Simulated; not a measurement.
Al$_{2}$Cu$_{6}$Cl (slab)

Input file:

```
crystal:
  lattice:
    - [3.6239330639, 0.0, 0.0]
    - [0.0, 3.6239330639, 0.0]
    - [0.0, 0.0, 22.8658970309]
  atoms:
    - { symbol: Cu, position: [0.5, 0.0, 0.1749330015] }
    - { symbol: Cu, position: [0.0, 0.5, 0.1749330015] }
    - { symbol: Al, position: [0.0, 0.0, 0.2541761875] }
    - { symbol: Cu, position: [0.5, 0.5, 0.2541761875] }
    - { symbol: Cu, position: [0.5, 0.0, 0.3332094756] }
    - { symbol: Cu, position: [0.0, 0.5, 0.3332094756] }
    - { symbol: Al, position: [0.0, 0.0, 0.4139744449] }
    - { symbol: Cu, position: [0.5, 0.5, 0.4111126115] }
    - { symbol: Cl, position: [0.375, 0.375, 0.5626674962] }
basis:
  ecutwfc: 420
kpoints:
  mp_grid: { grid: [7, 7, 1] }
hamiltonian:
  xc: pbe
  pseudopotentials: { kind: paw, paw: { folder: soft_1 } }
  dispersion: d3bj
scf:
  occupations: { method: gaussian, width: 0.1 }
output:
  forces: true
  eigenvalues: true
  write_density: true
  write_potential: true
  elf: true
  volumetric_format: npy
efield:
  axis: 3
  dipole_correction: true
  ramp_width: 0.04
```

Run with:

```sh
dft run input.yaml --threads 1 --pin off --max-ram 3072MiB --backend cpu --events-out ev --progress --plain --runs-dir out
```

A point of a scan over the structure, not its minimum; not relaxed (largest force 0.9 eV/Å); computed without spin polarisation; PAW files of the earlier set (soft_1).

All numbers below come from an electronic-structure code, DFT PBE+D3(BJ), scalar-relativistic, plane waves, PAW.

Core electrons are frozen (PAW), and the valence fields are smoothed inside the atomic spheres.

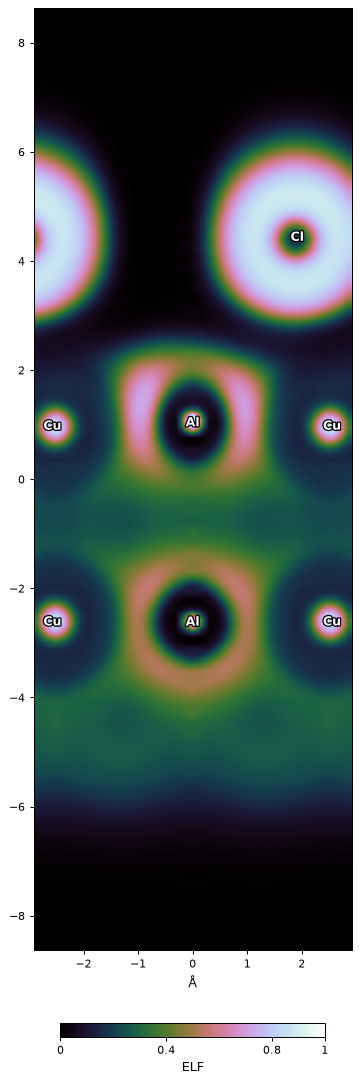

Figure 1. Electron localisation function on the (11̄0) plane of the calculation cell, a cut from vacuum to vacuum.

**Read the bonding off the picture.**

Atoms in the plane: Al, Cu and Cl. Al–Cu (2.56 Å): the ELF is about 0.40 at the midpoint. Cu–Cl (3.52 Å): the ELF is about 0.10 at the midpoint; no shared electron pair shows on this line. The features right at Cu lie inside the PAW spheres, where the map follows smoothed inner orbitals and isn't to be read closely.

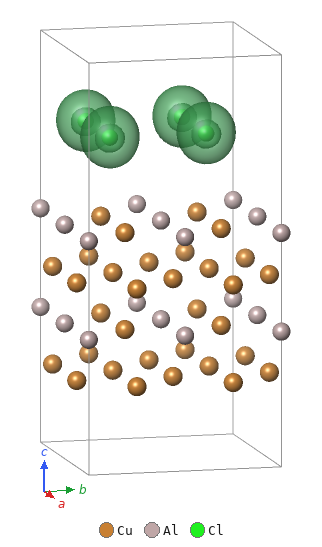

Figure 2. Isosurface of the electron localisation function at 0.8 (green), seen slightly off an axis. Core shells and regions of very low density are left out.

**Where are the electrons localised?**

At this value the surface marks out one region wrapped around Cl (its valence shell), counted in one cell of 9 atoms. Counts are for one cell; the picture repeats the cell along the surface. Profiles from the grid: Cu–Cu (2.54 Å): the ELF is about 0.25 at the midpoint; no localised pair shows between them.

**Does the calculation make it a metal, or give it a gap?**

It is metallic or semimetallic at this level of theory: no gap opens.

Timing: the PBE+D3(BJ) single point behind this (9 atoms in its input) took 80 s (wall time) on one thread of Intel Xeon Platinum 8488C (Sapphire Rapids), with a peak memory of 0.66 GiB. The host was shared, so the time is rough. The program was a development build.
